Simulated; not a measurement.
**TiPt₈Se₁₈ (charge +1): geometry relaxation (part 1 of 3)**

TiPt₈Se₁₈ (defect cell, 27 atoms in the cell, total charge +1), computed with DFT PBE, scalar-relativistic, plane waves, PAW, spin-polarised.

The structure derives from a Materials Project entry. It belongs to a series of runs on one base structure; here: Ti on a Pt site (a), charge +1, atoms relaxed at the host's cell, started again with a moment of 3 μB.

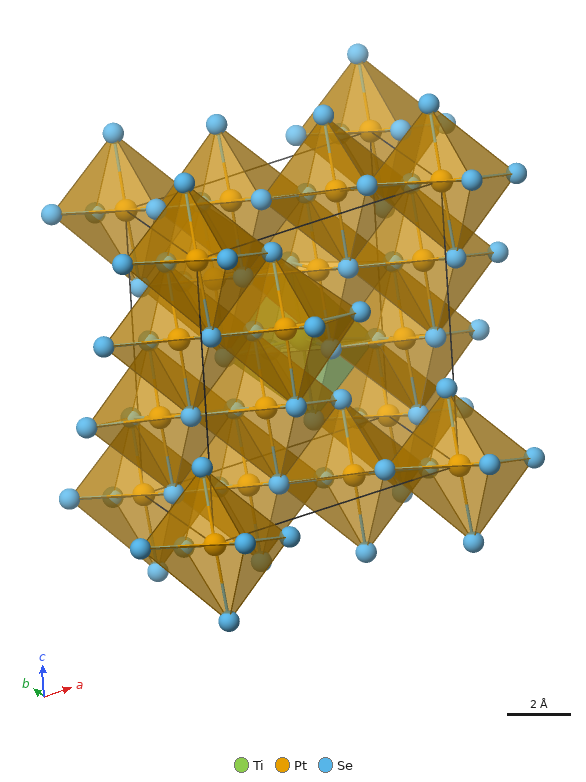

Figure 1. The input geometry (polyhedral view of the cell of the calculation, seen slightly off an axis; polyhedra are completed across the faces of the cell). An atom can appear more than once, as a periodic image.

Results in brief:

```tsv
quantity	value
outcome	converged
electrons treated	443
free energy	−201147.7606 eV
Fermi energy	8.091 eV
gap on the k-point mesh	none (metallic)
net moment of the cell	−0.50 μB
integrated absolute moment	0.57 μB
final volume	713.18 Å³
largest force (length of the vector) at the end	0.013 eV/Å
hardware	4 threads of Intel Xeon (Granite Rapids), 32 GiB of memory available, shared host
wall time	99 s (CPU time 6.5 min)
peak memory	4.1 GiB
```

Notes:

The cell is charged and computed with a neutralising background, so its energy and pressure depend on the cell and aren't those of a real crystal. Spin–orbit coupling is left out, which matters for Pt.

Input:
```yaml
crystal:
  lattice:
    - [-5.627339259, -3.248945836, 6.5013327979]
    - [5.627339259, -3.248945836, 6.5013327979]
    - [0.0, 6.497891672, 6.5013327979]
  atoms:
    - { symbol: Ti, position: [0.6665488951, -0.0389774686, 0.3720761393], spin: 3.0 }
    - { symbol: Pt, position: [0.668498043, 0.6701941854, 0.6613918941] }
    - { symbol: Pt, position: [0.3330728816, 0.333762406, 0.3285217843] }
    - { symbol: Pt, position: [0.9967460144, 0.6685258001, 0.3291244867] }
    - { symbol: Pt, position: [0.3405626265, 0.0022262905, 0.6624670967] }
    - { symbol: Pt, position: [0.6684884456, 0.3332330136, -0.0017468281] }
    - { symbol: Pt, position: [0.3360299319, 0.6699319249, -0.0023042037] }
    - { symbol: Pt, position: [1.0009866183, 0.3336385496, 0.6615145074] }
    - { symbol: Pt, position: [1.0037012329, 0.0027960344, -0.0023402664] }
    - { symbol: Se, position: [0.7046495047, 0.6837086553, 0.3721228765] }
    - { symbol: Se, position: [0.7111401494, 0.3813650428, 0.7076402011] }
    - { symbol: Se, position: [0.3749436603, 0.0431681011, 0.371790869] }
    - { symbol: Se, position: [0.043165539, 0.3795807987, 0.3719834154] }
    - { symbol: Se, position: [0.3793958493, 0.7136866038, 0.7089758967] }
    - { symbol: Se, position: [0.7157288048, 0.0440166356, 0.0553524731] }
    - { symbol: Se, position: [0.3793167539, 0.3806238072, 0.0399095715] }
    - { symbol: Se, position: [0.0522499422, 0.0441445926, 0.7071623697] }
    - { symbol: Se, position: [0.0467185138, 0.7143755793, 0.0396367123] }
    - { symbol: Se, position: [0.6210813169, 0.2763552867, 0.2875248172] }
    - { symbol: Se, position: [0.6325676231, 0.9594193006, 0.6486716803] }
    - { symbol: Se, position: [0.2850789613, 0.6240427741, 0.2872003429] }
    - { symbol: Se, position: [0.9600059685, 0.9590263513, 0.2880516714] }
    - { symbol: Se, position: [0.2902784447, 0.2918045383, 0.6169233423] }
    - { symbol: Se, position: [0.6258461282, 0.6238146249, 0.9502543335] }
    - { symbol: Se, position: [0.2937875251, 0.9594998912, 0.9514499271] }
    - { symbol: Se, position: [0.9576809055, 0.6223777641, 0.617648974] }
    - { symbol: Se, position: [0.9576697736, 0.29140062, 0.9508324283] }
  host:
    lattice:
      - [3.751559506, 0.0, 0.0]
      - [-1.875779753, 3.248945836, 0.0]
      - [0.0, 0.0, 6.5013327979]
    atoms:
      - { symbol: Pt, position: [0.0, 0.0, 0.0] }
      - { symbol: Se, position: [0.6666666667, 0.3333333333, 0.799030752] }
      - { symbol: Se, position: [0.3333333333, 0.6666666667, 0.200969248] }
total_charge: 1
basis:
  ecutwfc: 420
  xc_grid: 2
kpoints:
  mp_grid: { grid: [2, 2, 2], shift: [0.5, 0.5, 0.5] }
hamiltonian:
  xc: pbe
scf:
  occupations: { method: gaussian, width: 0.01 }
output:
  forces: true
  stress: false
  eigenvalues: true
  populations: true
  charged_corrections:
    defect_position: [0.66666667, 0.0, 0.33333333]
    epsilon: [[17.6831, 0.0, 0.0], [0.0, 17.6831, 0.0], [0.0, 0.0, 5.238]]
  write_density: true
  write_potential: true
  elf: true
  volumetric_format: npy
magnetization:
  spin_polarized: true
relax:
  adjacent_minimum: "off"
  f_tol: 0.025
  max_steps: 45
```

Command:
```bash
dft run input.yaml --threads 4 --pin off --max-ram 10240MiB --backend cpu --events-out ev --progress --plain --runs-dir out
```

Output:
```
Warning: where an SCF of this run starts from atoms to list the orders of its open shells, Ti (site 0, from 0) starts with 2.00 μB on its 3d shell, in the place of the 3.00 μB that the deck gives it: its open shells can hold no more by Hund's first rule. To start from spheres of the given moment, type scf.initial_density.shell_occupations: []
Engine: dft, x86_64-unknown-linux-gnu
Pseudopotentials: kind: paw
Pseudopotential: Ti, paw, valence charge 12, recommended cutoff 420 eV (normal), Ti.paw
Pseudopotential: Pt, paw, valence charge 18, recommended cutoff 420 eV (normal), Pt.paw
Pseudopotential: Se, paw, valence charge 16, recommended cutoff 420 eV (normal), Se.paw
Functional definition: PBE
  parameter kappa = 0.804
  parameter beta = 0.06672455060314922
  exchange = pbe_x(kappa = kappa, mu = beta*pi^2/3)
  correlation = pbe_c(beta = beta)
Crystal: 27 atoms, lattice volume = 713.180 Å³
Basis set: ecut = 420 eV, 14013 PW (Γ), exchange–correlation on 128×128×128 points (8 copies of the dense FFT grid, shifted against one another)
Bands: 268, of which v1, the nominal top of the filled ones, is band 222 counted from 1 (221 counted from 0)
Symmetry: 1 space group operations
Space group: P1 (ITA 1), of the structure as read, at distance tolerance 8.9e-5 Å
Magnetic group: BNS 1.1 (UNI 1), of the structure as read, at distance tolerance 8.9e-5 Å
k-points: 4 of 8 (time reversal used)
Non-local potential: Ti, projectors of the file, l = 0: 3, l = 1: 2, l = 2: 3, l = 3: 1
Non-local potential: Pt, projectors of the file, l = 0: 3, l = 1: 2, l = 2: 2, l = 3: 1
Non-local potential: Se, projectors of the file, l = 0: 2, l = 1: 2, l = 2: 3, l = 3: 1
PAW form: soft (Blöchl's): semilocal exchange-correlation on the pseudo side does not see the compensation charge
PAW one-centre angular grid: Ti, 590 points (default); XC on 64 Gauss nodes
PAW one-centre angular grid: Pt, 590 points (default); XC on 64 Gauss nodes
PAW one-centre angular grid: Se, 590 points (default); XC on 64 Gauss nodes
Initial density: superposition of atomic densities (chi_scale 0.1, normalization cell, long waves kept (reshape's long-wave potential 0.20 eV rms))
Starting moments: Σ|m| = 3 μB on 1 of 27 sites
Initial wavefunctions: pseudopotential atomic-orbital guess
Functional: x = pbe(κ = 0.804, μ = 0.2195149727645171), c = pbe(β = 0.06672455060314922)
SCF iter   1: F=—  HF=-201157.643523 eV  |F-HF|=—  |Δ(HF+E_count)|=         —  Δρ=4.18e-2 (↑4.18e-2 ↓4.14e-2)  dr2=1.08e2  dr2_m=9.69e-2  M=0.976 μB ∫|m|=2.704 μB  β_m=0.30  ethr=3.10e-3  ⟨swp⟩=5.0  Hψ=7070  notcnv=0  defer=148
Mixer restart at iter 1: flushing history
preconditioner: auto → none  [metal: Δε(μ)=0.007 eV  Ē_g=9.139 eV  σ=0.010 eV  W_gap=0.34  n_scr=196 (ndim 8)  ℏωp=19.2 eV  f_vac=0.209  D(μ)=56.38/eV (n_scr^D=654)  sad-step TF]
SCF iter   2: F=—  HF=-201151.625347 eV  |F-HF|=—  |Δ(HF+E_count)|=    6.02e0  Δρ=2.33e-2 (↑2.00e-2 ↓2.33e-2)  dr2=3.90e1  dr2_m=1.09e-1  M=0.500 μB ∫|m|=2.605 μB  β_m=0.42  ethr=3.10e-3  ⟨swp⟩=3.0  Hψ=4243  notcnv=0  defer=330
preconditioner: auto → Resta (q_TF=auto, 2.520 Å⁻¹)  ε∞=5.3  [insulator: Δε(μ)=0.021 eV  Ē_g=9.254 eV  σ=0.010 eV  W_gap=0.86  n_scr=196 (ndim 8)  ℏωp=19.2 eV  f_vac=0.213  D(μ)=9.24/eV (n_scr^D=50)  ε∞_Penn≈5.3]
spin=Collinear: Resta preconditioning applied to the charge; magnetization (m = ρ↑ − ρ↓) channel mixes plain (no charge-response kernel on spin).
SCF iter   3: F=—  HF=-201146.913289 eV  |F-HF|=—  |Δ(HF+E_count)|=    4.71e0  Δρ=1.29e-2 (↑1.29e-2 ↓9.59e-3)  dr2=2.38e0  dr2_m=3.11e-1  M=-0.093 μB ∫|m|=2.107 μB  β_m=0.49  ethr=3.10e-3  ⟨swp⟩=3.0  Hψ=2993  notcnv=0  defer=320
SCF iter   4: F=—  HF=-201147.038520 eV  |F-HF|=—  |Δ(HF+E_count)|=   1.25e-1  Δρ=8.71e-3 (↑8.71e-3 ↓4.67e-3)  dr2=6.30e-1  dr2_m=1.73e-1  M=-0.500 μB ∫|m|=1.986 μB  β_m=0.68  ethr=5.38e-4  ⟨swp⟩=2.9  Hψ=4158  notcnv=0  defer=298
SCF iter   5: F=—  HF=-201147.678819 eV  |F-HF|=—  |Δ(HF+E_count)|=   6.40e-1  Δρ=3.68e-3 (↑3.68e-3 ↓2.27e-3)  dr2=2.66e-1  dr2_m=3.97e-2  M=-0.500 μB ∫|m|=1.380 μB  β_m=0.72  ethr=1.42e-4  ⟨swp⟩=3.4  Hψ=3980  notcnv=0  defer=298
SCF iter   6: F=—  HF=-201147.761084 eV  |F-HF|=—  |Δ(HF+E_count)|=         —  Δρ=3.06e-3 (↑3.06e-3 ↓2.87e-3)  dr2=2.17e-2  dr2_m=5.45e-2  M=-0.500 μB ∫|m|=0.790 μB  β_m=0.72  ethr=6.01e-5  ⟨swp⟩=4.4  Hψ=3465  notcnv=0  defer=298
Mixer restart at iter 6: flushing history
SCF iter   7: F=—  HF=-201147.757070 eV  |F-HF|=—  |Δ(HF+E_count)|=   4.01e-3  Δρ=1.52e-3 (↑1.02e-3 ↓1.52e-3)  dr2=1.23e-2  dr2_m=9.40e-3  M=-0.500 μB ∫|m|=0.686 μB  β_m=0.86  ethr=4.90e-6  ⟨swp⟩=4.9  Hψ=4133  notcnv=0  defer=298
SCF iter   8: F=—  HF=-201147.761179 eV  |F-HF|=—  |Δ(HF+E_count)|=   4.11e-3  Δρ=6.28e-4 (↑6.28e-4 ↓5.38e-4)  dr2=1.09e-2  dr2_m=9.70e-4  M=-0.500 μB ∫|m|=0.623 μB  β_m=0.86  ethr=2.78e-6  ⟨swp⟩=3.9  Hψ=4089  notcnv=0  defer=302
SCF iter   9: F=—  HF=-201147.760342 eV  |F-HF|=—  |Δ(HF+E_count)|=   8.37e-4  Δρ=2.06e-4 (↑2.06e-4 ↓1.72e-4)  dr2=1.78e-3  dr2_m=1.78e-5  M=-0.500 μB ∫|m|=0.593 μB  β_m=0.74  ethr=2.46e-6  ⟨swp⟩=2.5  Hψ=3891  notcnv=0  defer=302
SCF iter  10: F=—  HF=-201147.760400 eV  |F-HF|=—  |Δ(HF+E_count)|=   5.79e-5  Δρ=5.20e-5 (↑5.20e-5 ↓4.83e-5)  dr2=1.33e-4  dr2_m=3.86e-6  M=-0.500 μB ∫|m|=0.590 μB  β_m=0.87  ethr=4.01e-7  ⟨swp⟩=2.0  Hψ=3922  notcnv=0  defer=302
SCF iter  11: F=—  HF=-201147.760592 eV  |F-HF|=—  |Δ(HF+E_count)|=   1.92e-4  Δρ=2.57e-5 (↑2.57e-5 ↓2.56e-5)  dr2=3.82e-5  dr2_m=5.46e-8  M=-0.500 μB ∫|m|=0.586 μB  β_m=0.90  ethr=3.01e-8  ⟨swp⟩=2.0  Hψ=3507  notcnv=0  defer=302
SCF iter  12: F=—  HF=-201147.760621 eV  |F-HF|=—  |Δ(HF+E_count)|=   2.88e-5  Δρ=1.43e-5 (↑1.38e-5 ↓1.43e-5)  dr2=1.29e-5  dr2_m=7.33e-8  M=-0.500 μB ∫|m|=0.585 μB  β_m=0.83  ethr=8.63e-9  ⟨swp⟩=2.0  Hψ=3637  notcnv=0  defer=302
SCF iter  13: F=—  HF=-201147.760624 eV  |F-HF|=—  |Δ(HF+E_count)|=   3.59e-6  Δρ=1.00e-5 (↑1.00e-5 ↓7.10e-6)  dr2=3.43e-6  dr2_m=4.87e-8  M=-0.500 μB ∫|m|=0.585 μB  β_m=0.77  ethr=2.91e-9  ⟨swp⟩=2.0  Hψ=3853  notcnv=0  defer=302
SCF iter  14: F=-201147.760622 eV  HF=-201147.760626 eV  |F-HF|=4.00e-6  |Δ(HF+E_count)|=   1.74e-6  Δρ=9.89e-6 (↑9.89e-6 ↓7.71e-6)  dr2=4.54e-6  dr2_m=1.41e-8  M=-0.500 μB ∫|m|=0.585 μB  ethr=7.74e-10  ⟨swp⟩=14.4  Hψ=16132  notcnv=0
SCF 1 converged in 14 iterations: F = -201147.760622 eV  dr2 = 4.54e-6
  greatest PAW one-centre occupation: 1.000 electrons in one spin orbital (limit 2), on the Pt atom at site 6 (counted from 0), in its partial waves of l = 0
relax step   1: F+E_penalty+E_count = -201147.76062201 eV  Δ(F+E_penalty+E_count) = +0.000e0 eV  max|allowed force component| = 1.138e-2 eV/Å  Δτ_max = 0.0000 Å  (14 SCF iters, dr2 threshold 1.56e-5 eV, accepted)
Initial density: handed on by an earlier stage of this run
Starting moments: Σ|m| = 3 μB on 1 of 27 sites; this step starts from the density that it was given
Initial wavefunctions: those handed on with the density
iter 1 solved again at ethr=1.35e-10 eV; its pass at ethr=3.10e-3 eV (dr2=5.96e-7 eV) is discarded
SCF iter   1: F=—  HF=-201147.760626 eV  |F-HF|=—  |Δ(HF+E_count)|=         —  Δρ=4.19e-6 (↑4.19e-6 ↓2.81e-6)  dr2=5.99e-7  dr2_m=1.94e-8  M=-0.500 μB ∫|m|=0.585 μB  β_m=0.65  ethr=1.35e-10  ⟨swp⟩=1.0  Hψ=5008  notcnv=0
preconditioner: auto → none  [metal: Δε(μ)=0.005 eV  Ē_g=9.321 eV  σ=0.010 eV  W_gap=0.26  n_scr=124 (ndim 8)  ℏωp=19.2 eV  f_vac=0.237  D(μ)=36.21/eV (n_scr^D=330)]
SCF iter   2: F=—  HF=-201147.760626 eV  |F-HF|=—  |Δ(HF+E_count)|=   6.56e-7  Δρ=5.33e-6 (↑5.16e-6 ↓5.33e-6)  dr2=3.03e-6  dr2_m=7.91e-9  M=-0.500 μB ∫|m|=0.585 μB  β_m=0.30  ethr=1.35e-10  ⟨swp⟩=2.0  Hψ=3853  notcnv=0
SCF iter   3: F=—  HF=-201147.760626 eV  |F-HF|=—  |Δ(HF+E_count)|=   5.34e-7  Δρ=1.96e-6 (↑1.96e-6 ↓1.30e-6)  dr2=7.30e-8  dr2_m=1.03e-8  M=-0.500 μB ∫|m|=0.585 μB  β_m=0.35  ethr=1.35e-10  ⟨swp⟩=2.0  Hψ=3821  notcnv=0
SCF iter   4: F=—  HF=-201147.760626 eV  |F-HF|=—  |Δ(HF+E_count)|=   9.18e-8  Δρ=1.39e-6 (↑1.39e-6 ↓1.12e-6)  dr2=6.76e-8  dr2_m=4.85e-9  M=-0.500 μB ∫|m|=0.585 μB  β_m=0.29  ethr=1.65e-11  ⟨swp⟩=2.0  Hψ=3021  notcnv=0
SCF iter   5: F=—  HF=-201147.760626 eV  |F-HF|=—  |Δ(HF+E_count)|=   2.23e-8  Δρ=7.54e-7 (↑7.54e-7 ↓6.27e-7)  dr2=5.36e-9  dr2_m=2.57e-9  M=-0.500 μB ∫|m|=0.585 μB  β_m=0.33  ethr=1.53e-11  ⟨swp⟩=2.0  Hψ=2679  notcnv=0
iter 6 did not close the SCF: its close was put off for a magnetic moment that had not settled (scf_convergence_deferred on its scf_iter line)
SCF iter   6: F=-201147.760626 eV  HF=-201147.760626 eV  |F-HF|=6.41e-8  |Δ(HF+E_count)|=   2.25e-8  Δρ=1.24e-6 (↑1.24e-6 ↓7.56e-7)  dr2=6.89e-8  dr2_m=5.01e-10  M=-0.500 μB ∫|m|=0.585 μB  β_m=0.32  ethr=1.21e-12  ⟨swp⟩=6.0  Hψ=11311  notcnv=0
SCF iter   7: F=-201147.760626 eV  HF=-201147.760626 eV  |F-HF|=2.50e-8  |Δ(HF+E_count)|=   3.55e-9  Δρ=7.38e-7 (↑7.38e-7 ↓4.65e-7)  dr2=2.70e-8  dr2_m=1.57e-10  M=-0.500 μB ∫|m|=0.586 μB  ethr=1.21e-12  ⟨swp⟩=5.1  Hψ=10684  notcnv=0
SCF 2 converged in 7 iterations: F = -201147.760626 eV  dr2 = 2.70e-8
relax step   2: F+E_penalty+E_count = -201147.76062575 eV  Δ(F+E_penalty+E_count) = -3.742e-6 eV  max|allowed force component| = 1.120e-2 eV/Å  Δτ_max = 0.0000 Å  (7 SCF iters, accepted)
```

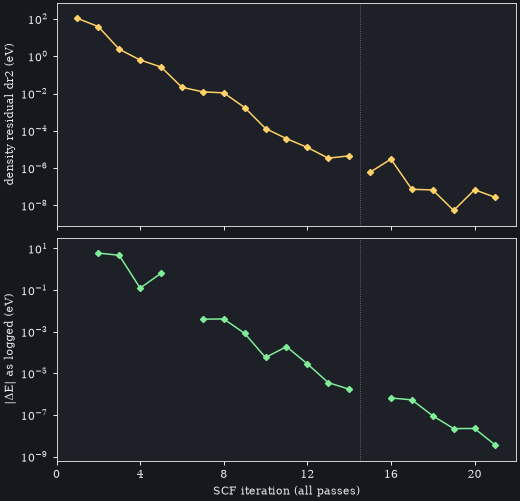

Figure 2. Convergence of the self-consistent field: density residual dr2 and size of the energy change against the SCF iteration. The dotted lines part the SCF passes of the relaxation: geometry steps, rejected trials and re-solves on a re-selected basis. The passes take 14 and 7 iterations.

```
SCF converged after 7 iterations
Magnetization: -0.5000 μB (221.2500 up, 221.7500 down)
Absolute magnetization: 0.5668 μB (∫|ρ↑−ρ↓|, with the PAW one-centre terms)
Spin contamination: 0.0046 ħ² per cell (⟨S²⟩ above its minimum at these occupations)
```
